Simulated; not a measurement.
**P_O in SnO2 (P4_2/mnm): charge-transition levels and formation energies**

Wanted: the transition levels of a substitutional impurity in SnO2 (P4_2/mnm), from a cell of 36 host atoms with 1 O taken out and 1 P put in.

Calculated with an electronic-structure code; place-levels on PBEsol runs: charge-transition levels and formation energies with image-charge correction and potential alignment at the atomic sites.

Experimental background.

“Study on the Photocatalytic Properties of Flower-Shaped SnO2” (2022, pmc:9565917) quotes from earlier work for SnO2, rutile (bulk crystal): band gap (experimental gap quoted from earlier work) 3.6 eV [literature value quoted in passing in the paper's theory part; sample, method and …].

## 1. The starting structure

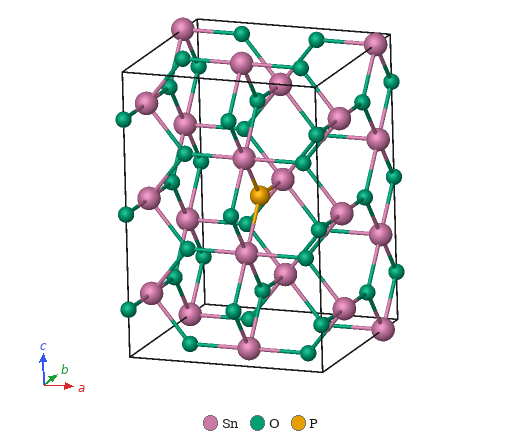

Start, viewed slightly off an axis; tin pink, oxygen teal, phosphorus orange. Some periodic images of atoms are drawn too.

The cell holds 36 atoms: 12 Sn, 23 O and 1 P. Cell: a = 6.744 Å, b = 6.744 Å, c = 9.637 Å, α = 90.0°, β = 90.0°, γ = 90.0°. It derives from SnO2 (space group P4_2/mnm). Nearest the centre at fractional (0.500, 0.694, 0.500): P20 at 0.00 Å, Sn14 at 2.07 Å, Sn28 at 2.07 Å, Sn16 at 2.07 Å, O18 at 2.61 Å, O36 at 2.92 Å, O34 at 2.92 Å, O24 at 2.92 Å.

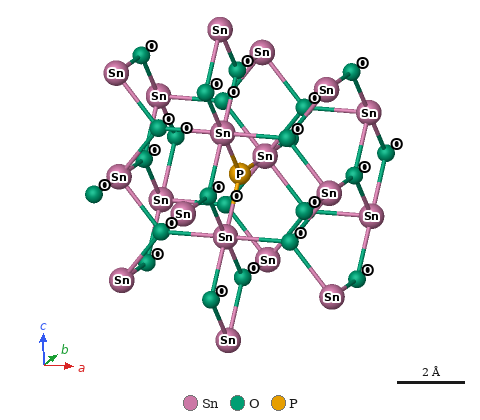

The atoms within 5 Å of the centre.

The host's dielectric constants go in as inputs: (4.59, 4.59, 4.90) for the electrons alone, (13.49, 13.49, 10.42) with the ions, computed on the host (DFPT, PBEsol).

The cell's shortest repeat is 6.7 Å.

## 2. What was run first

A transition level is the Fermi level at which two charge states cost the same, so each charge needs its own total energy, at its own relaxed structure.

Each atom starts 0.05 Å or so off its site in a random direction: a symmetric start keeps its symmetry, and would miss off-centre moves and Jahn–Teller distortions. Forces are taken at one point at (¼, ¼, ¼). The cell holds 1 electron more than the neutral one, with a uniform background that keeps it neutral on the whole.

One of the inputs; charge, spin and start change from state to state.

Contents of qm1.relax/input.yaml:

```yaml
crystal:
  lattice:
    - [4.76840094, 4.76840094, 0.0]
    - [-4.76840094, 4.76840094, 0.0]
    - [0.0, 0.0, 9.63728466]
  atoms:
    - { symbol: Sn, position: [0.0, 0.5, 0.16666667] }
    - { symbol: Sn, position: [0.5, 0.0, 0.16666667] }
    - { symbol: Sn, position: [0.0, 0.0, 0.0] }
    - { symbol: Sn, position: [0.5, 0.5, 0.0] }
    - { symbol: O, position: [0.0, 0.80625417, 0.16666667] }
    - { symbol: O, position: [0.5, 0.30625417, 0.16666667] }
    - { symbol: O, position: [0.0, 0.19374583, 0.16666667] }
    - { symbol: O, position: [0.5, 0.69374583, 0.16666667] }
    - { symbol: O, position: [0.30625417, 0.0, 0.0] }
    - { symbol: O, position: [0.80625417, 0.5, 0.0] }
    - { symbol: O, position: [0.19374583, 0.5, 0.0] }
    - { symbol: O, position: [0.69374583, 0.0, 0.0] }
    - { symbol: Sn, position: [0.0, 0.5, 0.5] }
    - { symbol: Sn, position: [0.5, 0.0, 0.5] }
    - { symbol: Sn, position: [0.0, 0.0, 0.33333333] }
    - { symbol: Sn, position: [0.5, 0.5, 0.33333333] }
    - { symbol: O, position: [0.0, 0.80625417, 0.5] }
    - { symbol: O, position: [0.5, 0.30625417, 0.5] }
    - { symbol: O, position: [0.0, 0.19374583, 0.5] }
    - { symbol: P, position: [0.5, 0.69374583, 0.5] }
    - { symbol: O, position: [0.30625417, 0.0, 0.33333333] }
    - { symbol: O, position: [0.80625417, 0.5, 0.33333333] }
    - { symbol: O, position: [0.19374583, 0.5, 0.33333333] }
    - { symbol: O, position: [0.69374583, 0.0, 0.33333333] }
    - { symbol: Sn, position: [0.0, 0.5, 0.83333333] }
    - { symbol: Sn, position: [0.5, 0.0, 0.83333333] }
    - { symbol: Sn, position: [0.0, 0.0, 0.66666667] }
    - { symbol: Sn, position: [0.5, 0.5, 0.66666667] }
    - { symbol: O, position: [0.0, 0.80625417, 0.83333333] }
    - { symbol: O, position: [0.5, 0.30625417, 0.83333333] }
    - { symbol: O, position: [0.0, 0.19374583, 0.83333333] }
    - { symbol: O, position: [0.5, 0.69374583, 0.83333333] }
    - { symbol: O, position: [0.30625417, 0.0, 0.66666667] }
    - { symbol: O, position: [0.80625417, 0.5, 0.66666667] }
    - { symbol: O, position: [0.19374583, 0.5, 0.66666667] }
    - { symbol: O, position: [0.69374583, 0.0, 0.66666667] }
  host:
    repeats: [1, 1, 3]
    atoms:
      - { symbol: Sn, position: [0.0, 0.5, 0.5] }
      - { symbol: Sn, position: [0.5, 0.0, 0.5] }
      # ... 10 more atoms of the perfect host
total_charge: -1
basis:
  ecutwfc: 420
  xc_grid: 2
hamiltonian:
  xc: pbesol
kpoints:
  mp_grid: { grid: [1, 1, 1], shift: [0.25, 0.25, 0.25] }
scf:
  occupations: { method: fixed }
  max_iter: 100
output:
  forces: true
  charged_corrections:
    epsilon: [4.59, 4.59, 4.9]
    static_epsilon: [13.49, 13.49, 10.42]
    defect_position: [0.5, 0.694028, 0.5]
relax:
  f_tol: 0.02
  max_steps: 80
  random_displacement: { amplitude: 0.05, seed: 5322 }
checkpoint:
  write: "../qm1.relax.run"
  compress: false
  write_wavefunctions: true
  write_every: 100000
```

Run with:

```sh
$ dft run input.yaml --threads 2 --pin off --max-ram 3768MiB --backend cpu --events-out ev --progress --plain --runs-dir out
```

The run of this state that the levels use, under PBEsol:

Contents of qm1.point/input.yaml:

```yaml
crystal:
  checkpoint: "../qm1.relax.run"
  host: checkpoint
total_charge: -1
basis:
  ecutwfc: 420
  xc_grid: 2
hamiltonian:
  xc: pbesol
kpoints:
  mp_grid: { grid: [1, 1, 1], shift: [0.25, 0.25, 0.25] }
scf:
  occupations: { method: fixed }
  max_iter: 100
output:
  forces: true
  eigenvalues: true
  charged_corrections:
    epsilon: [4.59, 4.59, 4.9]
    static_epsilon: [13.49, 13.49, 10.42]
    defect_position: [0.5, 0.694028, 0.5]
  eigenstates: { localisation: true }
  populations: true
  band_densities: [{ bands: [v1, v1] }, { bands: [c1, c1] }]
  write_density: true
  write_potential: true
  volumetric_format: npy
checkpoint:
  read: "../qm1.relax.run"
  write: "../qm1.point.run"
  compress: false
  write_wavefunctions: false
  write_every: 100000
```

Relaxations under PBEsol at one point at (¼, ¼, ¼); times on 2 threads of Arm Neoverse V2, shared host:

```
charge  moment (μB)  occupations    outcome  steps  largest displacement against the far atoms (Å)     time
    −1            0        fixed  converged     12                                            0.81     71 s
     0            1        fixed  converged     10                                            0.75  2.4 min
```

Single points under PBEsol at one point at (¼, ¼, ¼); times on 2 threads of Arm Neoverse V2, shared host:

```
charge  moment (μB)  occupations    outcome   time
    −1            0        fixed  converged  7.2 s
     0            1        fixed  converged   22 s
```

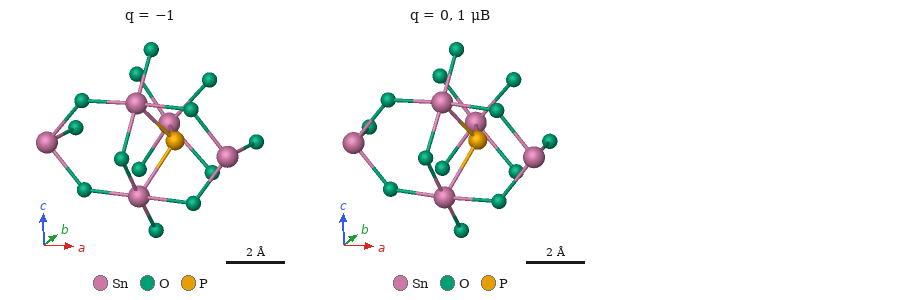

The structures near the centre after relaxation with PBEsol, by charge.

Distances (Å) from P20 to the nearest atoms after relaxation with PBEsol:

```
charge  moment (μB)       1.       2.       3.      4.      5.      6.
    −1            0  Sn 2.32  Sn 2.38  Sn 2.38  O 2.74  O 2.76  O 2.77
     0            1  Sn 2.32  Sn 2.39  Sn 2.39  O 2.54  O 2.76  O 2.77
```

## 3. place-levels, PBEsol

A charged cell interacts with its images and the background, and its potential has another zero than the host's. place-levels removes the first by a point-charge model, screened by the static dielectric constant since the ions have relaxed around the charge, and the second by comparing potentials at atoms far from the defect.

The host is a run of the defect-free crystal in the same cutoffs, grids and k-points, so that basis and sampling errors cancel in part in the differences. The host is run in a cell of 12 atoms on a matching mesh. Its band edges are searched through the zone by a band path, so the gap is smaller than, or equal to, that on the mesh. Chemical potentials are energies per atom of O (O2 molecule) and P (black phosphorus), run with the same functional and cutoff.

Contents of levels.point.yaml:

```yaml
host:
  run: host.point.run
states: [qm1.point.run, q0_M1.point.run]
geometry_from:
  qm1.point.run: qm1.relax.run
  q0_M1.point.run: q0_M1.relax.run
  host.point.run: host.relax.run
chemical_potentials:
  O:
    energy: -558.282649
    dataset: "<sha256 of the dataset>"
  P:
    energy: -740.035931
    dataset: <sha256 of the dataset>
```

Run with:

```sh
$ dft place-levels levels.point.yaml -- --threads 2 --pin off --max-ram 3768MiB
```

Numbers of over 12 decimals in the logs are rounded to 6 here.

What it wrote:

```text
(0/-1) 1.213 eV above the valence edge (+1.411 eV without the band-filling correction), in the conduction band
formation energy of charge 0: +6.687 eV with the Fermi level at the valence edge
formation energy of charge -1: +7.899 eV with the Fermi level at the valence edge
  edges by pbesol, gap 0.921 eV; the host is sampled to repeats of 9.54 Å
  the defect's cells are sampled to repeats of 9.54 Å, like sampling
  charge 0: +0.000 eV for its dipole among its images, +0.000 omitted
  charge -1: -85022.9830 eV with its correction of -0.196 eV, at epsilon [13.49, 13.49, 10.42], aligned at sites: +0.3941 eV, mean over 21 atomic sites at or beyond 3.37 Å from the host's site at [0.5000, 0.6937, 0.5000] by the defect at [0.5000, 0.6940, [...]
  of states[1] (q0_M1.point.run): its alignment with the host at atomic sites is doubtful: the mean over the far sites moves by -0.2093 eV from their farther parts to their nearer, more than 0.05 eV. [...]
  of states[0] (qm1.point.run): how wide its charge is, is not read beside other atoms or cores, and a band state would take no correction. [...]
```

Wall time 0.1 s (2 threads of Arm Neoverse V2, shared host).

Under PBEsol the gap is 0.92 eV, (0/−1) 1.21 (outside the gap) (with band filling) eV.

Levels between the charges placed, in eV above the valence top:

```
        gap (eV)  (0/−1)
PBEsol      0.92    1.21
```

Corrections by state:

```
charge  moment (μB)  image terms and alignment (eV)  band filling (eV)                                  ε used  over the lowest of its charge, as the program ranks them, band filling apart (eV)
     0          1.0                           0.000                  -                                       -                                                                              0.000
    −1          0.0                          -0.196             -0.199  principal values (10.42, 13.49, 13.49)                                                                              0.000
```

From the program's caveats on the states, each cut to its opening words:

- charge 0 (1 μB): its alignment with the host at atomic sites is doubtful: the mean over the far sites moves by -0.2093 eV from their farther parts to their nearer, more than [...]
- charge 0 (1 μB): its sublattices stand up to 0.1004 Å off the host's, which by the two runs' forces adds about +0.02 eV to its energy against the host's, and moves the band [...]
- charge −1: how wide its charge is, is not read beside other atoms or cores, and a band state would take no correction
- charge −1: a band-filling correction moves a carrier to the host's band edge, which changes its energy by -0.199 eV
- charge −1: its alignment with the host at atomic sites is doubtful: the mean over the far sites moves by -0.1922 eV from their farther parts to their nearer, more than [...]
- charge −1: its sublattices stand up to 0.0858 Å off the host's, which by the two runs' forces adds about +0.01 eV to its energy against the host's, and moves the band [...]
- charge −1: its displacements don't fall off away from the defect: farther atoms stand 0.051 Å off the host's places

The host's formation energy from the elements is -1.739 eV per atom; it sets how far the chemical potentials can move.

Formation energies (eV), O-rich (Δμ(O) = 0.00 eV, Δμ(Sn) = -5.22 eV, Δμ(P) = 0.00 eV):

```
charge  Fermi level at the valence top  at the conduction bottom
     0                            6.69                      6.69
    −1                            7.90                      6.98
```

Formation energies (eV), Sn-rich (Δμ(Sn) = 0.00 eV, Δμ(O) = -2.61 eV, Δμ(P) = 0.00 eV):

```
charge  Fermi level at the valence top  at the conduction bottom
     0                            4.08                      4.08
    −1                            5.29                      4.37
```

## 4. place-levels, r2SCAN

r2SCAN on the same structure is run to see how far the result rests on the functional, though not on the errors that semilocal functionals share.

qm1.r2scan/input.yaml, as its differences from qm1.point/input.yaml of step 2:

```diff
@@ -5,6 +5,6 @@
 basis:
-  ecutwfc: 420
+  ecutwfc: 500
   xc_grid: 2
 hamiltonian:
-  xc: pbesol
+  xc: r2scan
 kpoints:
@@ -12,3 +12,3 @@
 scf:
-  occupations: { method: fixed }
+  occupations: { method: fermi_dirac, width: 0.01 }
   max_iter: 100
@@ -27,5 +27,5 @@
   volumetric_format: npy
+  elf: true
 checkpoint:
-  read: "../qm1.relax.run"
-  write: "../qm1.point.run"
+  write: "../qm1.r2scan.run"
   compress: false
```

Elapsed: 23 s, on 2 threads; peak memory 0.95 GiB; 44 s of CPU time.

Contents of levels.r2scan.yaml:

```yaml
host:
  run: host.r2scan.run
states: [qm1.r2scan.run, q0_M1.r2scan.run]
geometry_from:
  qm1.r2scan.run: qm1.relax.run
  q0_M1.r2scan.run: q0_M1.relax.run
  host.r2scan.run: host.relax.run
chemical_potentials:
  O:
    energy: -565.983079
    dataset: "<sha256 of the dataset>"
  P:
    energy: -759.163824
    dataset: <sha256 of the dataset>
```

Run with:

```sh
$ dft place-levels levels.r2scan.yaml -- --threads 2 --pin off --max-ram 3768MiB
```

What it wrote:

```text
(0/-1) 1.825 eV above the valence edge, in the conduction band
formation energy of charge 0: +7.218 eV with the Fermi level at the valence edge
formation energy of charge -1: +9.043 eV with the Fermi level at the valence edge
  edges by r2scan, gap 1.684 eV; the host is sampled to repeats of 9.54 Å
[... the lines on each state left out ...]
```

Elapsed: 0.11 s, on 2 threads.

Under r2SCAN the gap is 1.68 eV, (0/−1) 1.83 (outside the gap) eV; the stage before (PBEsol) gave a gap of 0.92 eV and levels within 0.61 eV of these.

## 5. Cost and result

Levels between neighbouring charges, in eV above each run's own valence top:

```
                                        gap (eV)  (0/−1)  CPU time a state at this stage (restarts are quicker than cold starts)
                     PBEsol, (¼, ¼, ¼)      0.92    1.21                                                                    28 s
r2SCAN on PBEsol structures, (¼, ¼, ¼)      1.68    1.83                                                                    92 s
```

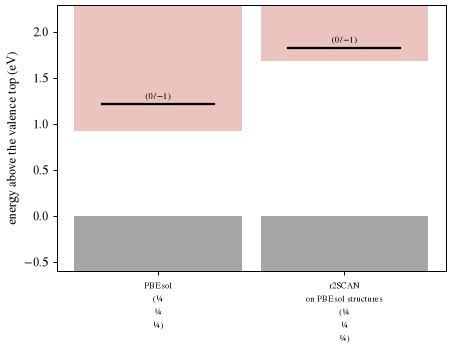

Levels between stable charges at each rung, each against its own band edges (shaded).

## 6. What came out

```yaml
gap_of_the_host: 0.92 eV (PBEsol)
level_0_minus_1: 1.21 eV above the valence top, past the conduction bottom (1.41 eV above the valence top without the band-filling term)
lowest_of_the_charges_placed_just_above_the_valence_top_0p02_ev: 0
lowest_of_the_charges_placed_just_below_the_conduction_bottom_0p02_ev: 0
lowest_formation_energy_at_mid_gap_of_the_charges_run_o_rich: 6.69 eV
lowest_formation_energy_at_mid_gap_of_the_charges_run_sn_rich: 4.08 eV
```

Of the charges placed (−1 and 0), 0 is the lowest from 0.02 eV above the valence top to 0.02 eV below the conduction bottom, a gap of 0.92 eV. Charges above 0 were not placed, so these runs say nothing of levels that involve them. States placed: 0 at 1 μB; −1 at 0 μB. Other spin states or structures, where not listed, weren't placed. The program finds carriers beyond a band edge of the host and adds a band-filling term at charge −1 (-0.20 eV); steps to such a charge show no bound level, and a defect level inside a band would be read the same way. P is taken at its element; compounds, which aren't counted here, bound the chemical potentials and would shift these formation energies. The program doubts the alignment of potentials for at least one state, a sign that the cell is small. Limits: one k-point off the zone centre stands for the whole zone; the images are only 6.7 Å apart; PBEsol makes the gap too small and tends to spread out bound carriers; where a gas molecule sets a chemical potential or the host's formation energy, its binding is uncorrected; spin–orbit coupling, which can matter with heavy atoms, is left out.

Comparison with the measured values:

| quantity | measured | PBEsol | r2SCAN |
| --- | --- | --- | --- |
| band gap (least gap of the host) (eV) | 3.6 | 0.92 (-2.68 eV) | 1.68 (-1.92 eV) |

Measured values from pmc:9565917 (2022).

How well it matches: For the band gap, of the levels listed nearest comes r2SCAN (-1.92 eV) and farthest PBEsol (-2.68 eV). Local and semilocal functionals usually give gaps below the measured ones. Spin-orbit coupling, left out here, can change the gap with such heavy elements. Zero-point and thermal motion shift the measured gap.

[Logs are printed without paths, hosts, clocks, repeated set-up lines and the standing remarks that a program may print on its own settings, such as how far it seeks lower states.]

[Hosts, paths, dates, database ids (printed as entryN), source tags and the programs' standing remarks are cut or masked in the printed files.]

[Where a table of states has a column of steps, it counts the stored structures, which are thinned; the runs took as many ionic steps or more.]

[A defect's name tells the site on which it was built; relaxed atoms can leave that site.]

[For some hosts the program warned that the k-mesh of the response run may be too coarse for force constants and the static dielectric constant; such warnings are not shown here.]
